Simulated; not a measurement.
# Cost against accuracy in the optics of TiO2 (model structure)

Settings are changed, step by step, from a base run on TiO2 (model structure). The structure is a model built here, which may or may not match a known phase.

Main program and level: unnamed code; DFT, PBE, plane-wave PAW, default files, scalar-relativistic, independent-particle optical response without local fields.

**1. The starting structure**

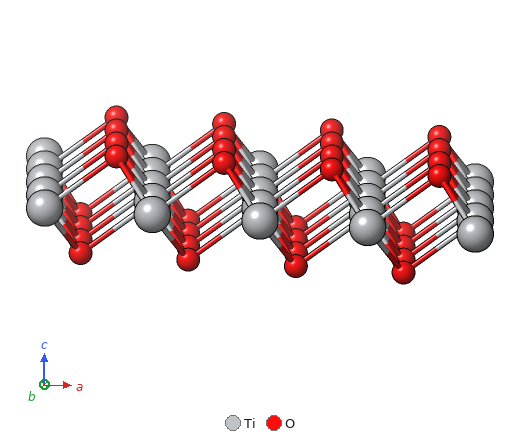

The starting structure, seen nearly edge on (titanium light grey, oxygen red). 4×4×1 cells are drawn. Some periodic images of atoms are drawn too.

The cell holds 3 atoms: 1 Ti and 2 O. Its edges and angles: a = 2.765 Å, b = 2.765 Å, c = 28.414 Å, α = 90.0°, β = 90.0°, γ = 120.0°. All S replaced by O in a single layer of TiS2. Vacuum lies along c. The height across the vacuum is the one that the program set for its solve, not the one typed.

**2. Relaxation**

The structure was built or cut out here, so it is relaxed before any spectrum is computed.

This step: DFT, PBE, plane-wave PAW, default files, scalar-relativistic, relaxation.

Contents of input.yaml:

```yaml
crystal:
  lattice:
    - [2.76464216, 0.0, 0.0]
    - [-1.38232108, 2.39425035, 0.0]
    - [0.0, 0.0, 18.8475]
  atoms:
    - { symbol: Ti, position: [0.0, 0.0, 0.5] }
    - { symbol: O, position: [0.33333333, 0.66666667, 0.43879176] }
    - { symbol: O, position: [0.66666667, 0.33333333, 0.56120824] }
  periodic: [true, true, false]
kpoints:
  mp_grid: { grid: [11, 11, 1] }
scf:
  occupations: { method: fermi_dirac, width: 0.05 }
hamiltonian:
  xc: pbe
  pseudopotentials: { kind: paw }
output:
  forces: true
  stress: true
relax:
  f_tol: 0.02
  max_steps: 50
  cell: {}
```

Command:

```sh
$ dft run input.yaml --threads 4 --pin off --max-ram 8192MiB --backend cpu --events-out ev --progress --plain --runs-dir out
```

Numbers of over 12 decimals in the logs are rounded to 6 here.

The program printed:

```text
[...]
F+E_penalty+E_count = -3638.31850669 eV   max|allowed force component| = 2.757e-3 eV/Å   (the final SCF, on the basis selected at the relaxed cell)
  cell:  # Å, volume = 219.8765 Å³
    - [2.989194, 0.0, 0]
    - [-1.494597, 2.588718, 0]
    - [0, 0, 28.414489]
  atoms:
    - { symbol: Ti, position: [0, 0, 0.331653] }
    - { symbol: O, position: [0.333333, 0.666667, 0.297689] }
    - { symbol: O, position: [0.666667, 0.333333, 0.365617] }
[key lines of the parts left out:]
SCF converged after 7 iterations
Free energy (F): -3638.318507 eV
Fermi energy:    -6.896179 eV
P = ½ c Tr σ = 0.0077 N/m
```

Wall time 5.1 s (4 threads of Intel Xeon 6975P-C (Granite Rapids), shared host); peak memory 0.56 GiB.

With the open boundary the program solves in a cell lengthened to 28.4 Å along the normal; volumes below are of that cell.

Relaxation path:

```tsv
step	energy less that of the first step (eV)	largest force component (eV/Å)	volume (Å³)
1	0.0000	2.0866	188.08
2	-0.7156	0.3888	206.75
3	-0.7822	0.0607	215.03
4	-0.7834	0.0321	216.74
5	-0.7834	0.0021	216.94
6*	-0.8410	0.0015	216.94
7	-0.8436	0.0007	219.42
8	-0.8434	0.0027	219.88
9*	-0.8455	0.0028	219.88
```

Relaxation steps marked * repeat the geometry before them on a plane-wave basis chosen anew for their cell, so energy and pressure can jump there.

Forces are held to the 12 operations that the run works with; a distortion that breaks them can't arise in this run.

```tsv
cell as run	before	after	change
a (Å)	2.765	2.989	+8.1 %
b (Å)	2.765	2.989	+8.1 %
```

The atoms that moved most (Å, along periodic axes as changes of fractional coordinates times the final cell, across vacuum about the mean position):

```tsv
atom	dx	dy	dz	length
O3	0.000	0.000	-0.189	0.189
O2	0.000	0.000	0.189	0.189
```

Final coordinates:

```
Ti O
1.0
     2.98919    0.00000    0.00000
    -1.49460    2.58872    0.00000
     0.00000    0.00000   28.41449
Ti O
1 2
Direct
  0.00000 0.00000 0.33165
  0.33333 0.66667 0.29769
  0.66667 0.33333 0.36562
```

The relaxation ends with a largest force component of 0.0028 eV/Å.

**3. Spectrum**

The spectrum is a sum over vertical transitions between filled and empty bands at the fixed density, so many empty bands are needed.

This step: DFT, PBE, plane-wave PAW, default files, scalar-relativistic, independent-particle optical response without local fields.

Contents of input.yaml:

```yaml
crystal:
  lattice:
    - [2.9891944467, 0.0, 0.0]
    - [-1.4945972233, 2.5887183277, 0.0]
    - [0.0, 0.0, 16.93]
  atoms:
    - { symbol: Ti, position: [0.0, 0.0, 0.5] }
    - { symbol: O, position: [0.3333333333, 0.6666666667, 0.44299685] }
    - { symbol: O, position: [0.6666666667, 0.3333333333, 0.55700315] }
kpoints:
  mp_grid: { grid: [10, 10, 1] }
scf:
  occupations: { method: fixed }
hamiltonian:
  xc: pbe
  pseudopotentials: { kind: paw }
output:
  optics:
    e_range: [0, 20]
    de: 0.05
    sigma: 0.1
    nscf_kmesh: { grid: [18, 18, 1] }
    bands: { spectra_wanted_up_to: 20 }
```

The program printed:

```text
[...]
Crystal: 3 atoms, lattice volume = 131.007 Å³
Basis set: ecut = 420 eV, 2481 PW (Γ)
Bands: 16, of which v1, the nominal top of the filled ones, is band 12 counted from 1 (11 counted from 0)
[...]
k-points: 14 of 100
[...]
SCF 1 converged in 10 iterations: F = -3638.318367 eV  dr2 = 2.11e-13
[...]
SCF converged after 10 iterations
Free energy (F): -3638.318367 eV
[...]
Fermi energy:    -4.308083 eV
[...]
(head of the table of spectra)
# eps_inf(xx yy zz) = 2.709274 2.709274 1.909157
# eps_inf_bands = all
# eps_inf_summed_bands(xx yy zz) = 2.679622 2.679622 1.877397
# eps_inf_completed(xx yy zz) = 2.709274 2.709274 1.909157
# k_sum = mesh_cells
# eps2_relative_error = 0.0008
# eps_inf_relative_error = 0.0040
# f_sum_n_eff(xx yy zz) = 13.227779 13.227779 12.995974 of n_electrons = 24.000000
# f_sum_n_eff_momentum_only(xx yy zz) = 11.230032 11.230032 11.177890
# n_bands = 47
# n_bands_set_by = photon_energy
# valid_up_to_ev = 26.435471
# evaluated_top_ev = 87.550000
# all_electron_strengths = true
# band_completion = completed
# lanczos_steps = 8
# wanted_up_to_ev = 20.000000
# change_inside_cells = 0.0014 (estimated)
```

Elapsed: 5.9 s, on 4 threads; peak memory 0.84 GiB.

Numbers from this step:

```
static polarisability along x                         : 2.303 Å
onset (0.5 % absorbance, or the direct gap if higher) : 2.891 eV
strongest absorbance peak                             : 7.161 eV
peak absorbance                                       : 18.14 %
least direct gap on the mesh                          : 2.891 eV
bands summed                                          : 47
spectra valid up to                                   : 26.44 eV
program's estimate of the k-sum error in Im epsilon   : 0.08 %
electrons in the f-sum                                : 13.23
```

The absorbance of the free sheet, E ∥ x or y has structure finer than the step of the table below, so its rows give means over 1 eV, whole bins alone (the curve runs from 0 to 20 eV). Peaks (eV: height): 3.7: 7.12, 4.4: 12.9, 5.5: 9.51, 6.0: 16.6, 7.2: 18.1, 8.0: 15.8, 9.8: 8.30.

Table of absorbance of the free sheet, E ∥ x or y by photon energy; means over each step:

```tsv
photon energy (eV)	absorbance of the free sheet, E ∥ x or y (%)
2	0
3	2.72
4	7.43
5	7.28
6	10.3
7	14.7
8	8.67
9	4.28
10	3.46
11	1.17
12	1.11
13	1.74
14	2.66
15	3.53
16	4.43
17	4.59
18	5.51
19	5.42
```

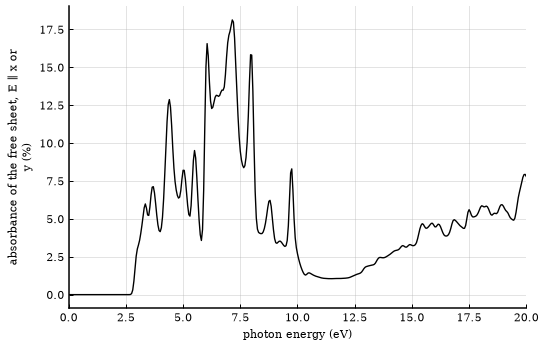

Absorbance of the free sheet, E ∥ x or y against photon energy.

**4. Scissors of 0.8 eV**

A scissors shift moves all empty bands up rigidly, as a cheap stand-in for the quasiparticle correction.

input.yaml, as its differences from that of step 3:

```diff
@@ -21,2 +21,3 @@
     sigma: 0.1
+    scissors: 0.8
     nscf_kmesh: { grid: [18, 18, 1] }
```

The program printed:

```text
[...]
Crystal: 3 atoms, lattice volume = 131.007 Å³
Basis set: ecut = 420 eV, 2481 PW (Γ)
Bands: 16, of which v1, the nominal top of the filled ones, is band 12 counted from 1 (11 counted from 0)
[...]
k-points: 14 of 100
[...]
SCF 1 converged in 10 iterations: F = -3638.318367 eV  dr2 = 2.11e-13
[...]
SCF converged after 10 iterations
Free energy (F): -3638.318367 eV
[...]
Fermi energy:    -4.308083 eV
[...]
(head of the table of spectra)
# eps_inf(xx yy zz) = 2.494529 2.494529 1.818717
# eps_inf_bands = all
# eps_inf_summed_bands(xx yy zz) = 2.463436 2.463436 1.784389
# eps_inf_completed(xx yy zz) = 2.494529 2.494529 1.818717
# k_sum = mesh_cells
# eps2_relative_error = 0.0008
# eps_inf_relative_error = 0.0040
# f_sum_n_eff(xx yy zz) = 13.062612 13.062612 12.716316 of n_electrons = 24.000000
# f_sum_n_eff_momentum_only(xx yy zz) = 11.091486 11.091486 10.965300
# n_bands = 45
# n_bands_set_by = photon_energy
# valid_up_to_ev = 26.085457
# evaluated_top_ev = 88.000000
# all_electron_strengths = true
# band_completion = completed
# lanczos_steps = 8
# wanted_up_to_ev = 20.000000
# change_inside_cells = 0.0017 (estimated)
```

Wall time 5.7 s (4 threads); peak memory 0.85 GiB; 21 s of CPU time.

This step gave:

- static polarisability along x: 2.013 Å
- onset (0.5 % absorbance, or the direct gap if higher): 3.691 eV
- strongest absorbance peak: 7.960 eV
- peak absorbance: 19.72 %
- least direct gap on the mesh: 3.691 eV
- bands summed: 45
- spectra valid up to: 26.09 eV
- electrons in the f-sum: 13.06

The absorbance of the free sheet has structure finer than the step of the table below, so its rows give means over 1 eV, whole bins alone (the curve runs from 0 to 20 eV). Peaks (eV: height): base run 3.7: 7.12, 4.4: 12.9, 5.5: 9.51, 6.0: 16.6, 7.2: 18.1, 8.0: 15.8, 9.8: 8.30; scissors of 0.8 eV 4.5: 8.52, 5.2: 14.8, 6.3: 10.7, 6.8: 18.3, 8.0: 19.7, 8.8: 17.1, 10.6: 8.91.

The runs together. Table of absorbance of the free sheet by photon energy; means over each step:

```tsv
photon energy (eV)	base run (%)	scissors of 0.8 eV (%)
2	0	0
3	2.72	4.1e-4
4	7.43	4.90
5	7.28	9.19
6	10.3	8.07
7	14.7	12.7
8	8.67	15.1
9	4.28	8.57
10	3.46	4.67
11	1.17	2.94
12	1.11	1.19
13	1.74	1.24
14	2.66	2.08
15	3.53	2.97
16	4.43	3.97
17	4.59	4.55
18	5.51	5.06
19	5.42	5.74
```

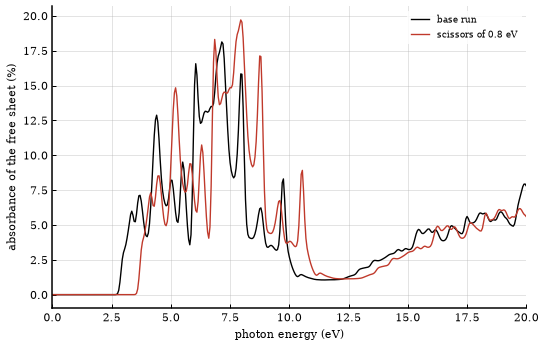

Absorbance of the free sheet, plotted against photon energy.

The static polarisability goes from 2.30 to 2.01 Å, the least direct gap goes from 2.89 to 3.69 eV, the onset goes from 2.89 to 3.69 eV and the strongest peak goes from 7.16 to 7.96 eV, at about the same cost.

**5. Functional PBEsol**

The cell stays as it is, so only the potential changes with the functional.

This step: DFT, PBEsol, plane-wave PAW, default files, scalar-relativistic, independent-particle optical response without local fields.

input.yaml, as its differences from that of step 4:

```diff
@@ -14,3 +14,3 @@
 hamiltonian:
-  xc: pbe
+  xc: pbesol
   pseudopotentials: { kind: paw }
@@ -21,3 +21,2 @@
     sigma: 0.1
-    scissors: 0.8
     nscf_kmesh: { grid: [18, 18, 1] }
```

The program printed:

```text
[...]
Crystal: 3 atoms, lattice volume = 131.007 Å³
Basis set: ecut = 420 eV, 2481 PW (Γ)
Bands: 16, of which v1, the nominal top of the filled ones, is band 12 counted from 1 (11 counted from 0)
[...]
k-points: 14 of 100
[...]
SCF 1 converged in 10 iterations: F = -3599.396024 eV  dr2 = 1.79e-13
[...]
SCF converged after 10 iterations
Free energy (F): -3599.396024 eV
[...]
Fermi energy:    -4.367813 eV
[...]
(head of the table of spectra)
# eps_inf(xx yy zz) = 2.732289 2.732289 1.912717
# eps_inf_bands = all
# eps_inf_summed_bands(xx yy zz) = 2.703071 2.703071 1.881472
# eps_inf_completed(xx yy zz) = 2.732289 2.732289 1.912717
# k_sum = mesh_cells
# eps2_relative_error = 0.0008
# eps_inf_relative_error = 0.0041
# f_sum_n_eff(xx yy zz) = 13.299926 13.299926 13.077838 of n_electrons = 24.000000
# f_sum_n_eff_momentum_only(xx yy zz) = 11.326185 11.326185 11.275807
# n_bands = 47
# n_bands_set_by = photon_energy
# valid_up_to_ev = 26.483322
# evaluated_top_ev = 87.350000
# all_electron_strengths = true
# band_completion = completed
# lanczos_steps = 7
# wanted_up_to_ev = 20.000000
# change_inside_cells = 0.0013 (estimated)
```

The job ended after 5.8 s (4 threads; peak memory 0.87 GiB).

Numbers from this step:

| Property | Result |
| --- | --- |
| static polarisability along x | 2.334 Å |
| onset (0.5 % absorbance, or the direct gap if higher) | 2.865 eV |
| strongest absorbance peak | 7.213 eV |
| peak absorbance | 17.94 % |
| least direct gap on the mesh | 2.865 eV |
| bands summed | 47 |
| spectra valid up to | 26.48 eV |
| electrons in the f-sum | 13.30 |

The absorbance of the free sheet has structure finer than the step of the table below, so its rows give means over 1 eV, whole bins alone (the curve runs from 0 to 20 eV). Peaks (eV: height): base run 3.7: 7.12, 4.4: 12.9, 5.5: 9.51, 6.0: 16.6, 7.2: 18.1, 8.0: 15.8, 9.8: 8.30; functional PBEsol 3.6: 7.14, 4.4: 13.0, 5.5: 9.44, 6.1: 16.5, 7.2: 17.9, 8.1: 16.1, 9.8: 8.24.

The runs together. Table of absorbance of the free sheet by photon energy; means over each step:

```tsv
photon energy (eV)	base run (%)	functional PBEsol (%)
2	0	0
3	2.72	2.87
4	7.43	7.56
5	7.28	7.22
6	10.3	10.2
7	14.7	14.8
8	8.67	8.98
9	4.28	4.40
10	3.46	3.70
11	1.17	1.24
12	1.11	1.14
13	1.74	1.72
14	2.66	2.79
15	3.53	3.68
16	4.43	4.49
17	4.59	4.71
18	5.51	5.57
19	5.42	5.56
```

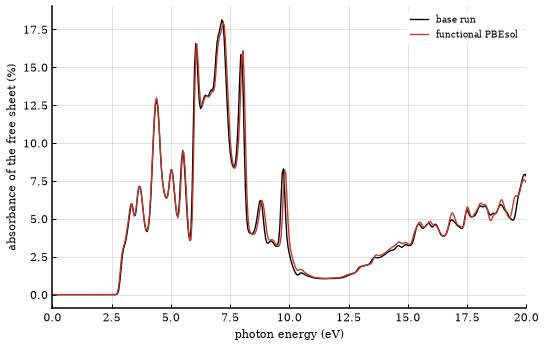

Absorbance of the free sheet, plotted against photon energy.

The static polarisability goes from 2.30 to 2.33 Å, the least direct gap goes from 2.89 to 2.87 eV, the onset goes from 2.89 to 2.87 eV and the strongest peak goes from 7.16 to 7.21 eV, at about the same cost.

**6. Cost and result**

Times are for 4 threads of Intel Xeon 6975P-C (Granite Rapids), shared host. The series side by side:

```tsv
no.	run	static polarisability along x (Å)	onset (0.5 % absorbance, or the direct gap if higher) (eV)	strongest absorbance peak (eV)	time	memory (GiB)
1	spectrum	2.303	2.891	7.161	5.9 s	0.84
2	scissors of 0.8 eV	2.013	3.691	7.960	5.7 s	0.85
3	functional PBEsol	2.334	2.865	7.213	5.8 s	0.87
```

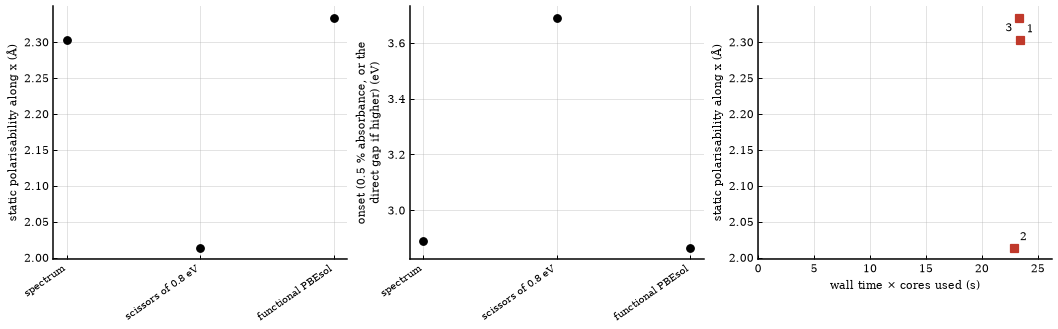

The series as plots; the last panel sets the first result against cost, with the runs numbered as in the table.

**7. Outcome**

| Quantity | Value |
| --- | --- |
| static polarisability along x | 2.30 Å |
| onset (0.5 % absorbance, or the direct gap if higher) | 2.89 eV |
| strongest absorbance peak | 7.16 eV |
| peak absorbance | 18.1 % |

In words: The static polarisability moves most in “scissors of 0.8 eV” (-13 %) and “functional PBEsol” (+1 %). Lines 0.1 eV wide carry a tail of absorption under the direct gap, past the threshold already at 2.82 eV. Across the runs of step 6 the static polarisability along x runs from 2.01 Å (scissors of 0.8 eV) to 2.33 Å (functional PBEsol). Excitons and phonon-assisted transitions are missing, and so are local fields; PBE gaps are as a rule too small, which pulls the onset down and the polarisability up. In the base run ε includes the program's bounded estimate of what the bands above those summed add. In the base run the cell is 16.9 Å high, and the in-plane polarisability is (ε − 1) times that height over 4π; a run in another cell uses its own height.

[Logs are printed without paths, hosts, clocks, repeated set-up lines and the standing remarks that a program may print on its own settings, such as how far it seeks lower states.]

[Hosts, paths, dates, database ids (printed as entryN), source tags and the programs' standing remarks are cut or masked in the printed files.]
